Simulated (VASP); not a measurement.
# CeTiGe₃: which moments are parallel?

CeTiGe₃ in the hexagonal space group P6₃/mmc. Collinear spins, PBE+U in VASP. Arrows show the moments; their direction in space is only a way to draw them. Other atoms are drawn small. Thin lines mark a cell that repeats in the calculation.

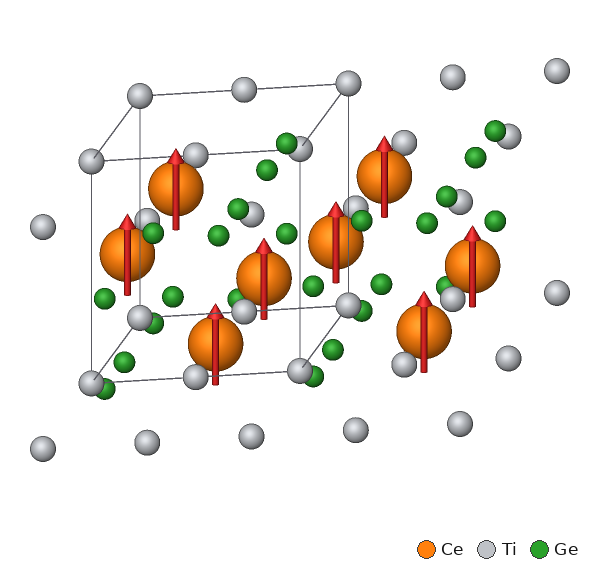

The Ce atoms carry 0.59 μB each, as VASP attributes them to the atoms. All Ce moments point the same way: the order is ferromagnetic. One run doesn't tell whether another order has a lower energy.

Run time: 18 min on 4 MPI ranks of Intel Xeon Platinum 8259CL at 2.50GHz (Skylake/Cascade Lake), shared host (VASP, SCF, PBE+U, spin-polarised, CeTiGe3, 10 atoms, k-mesh 6×6×6, cutoff 380 eV).
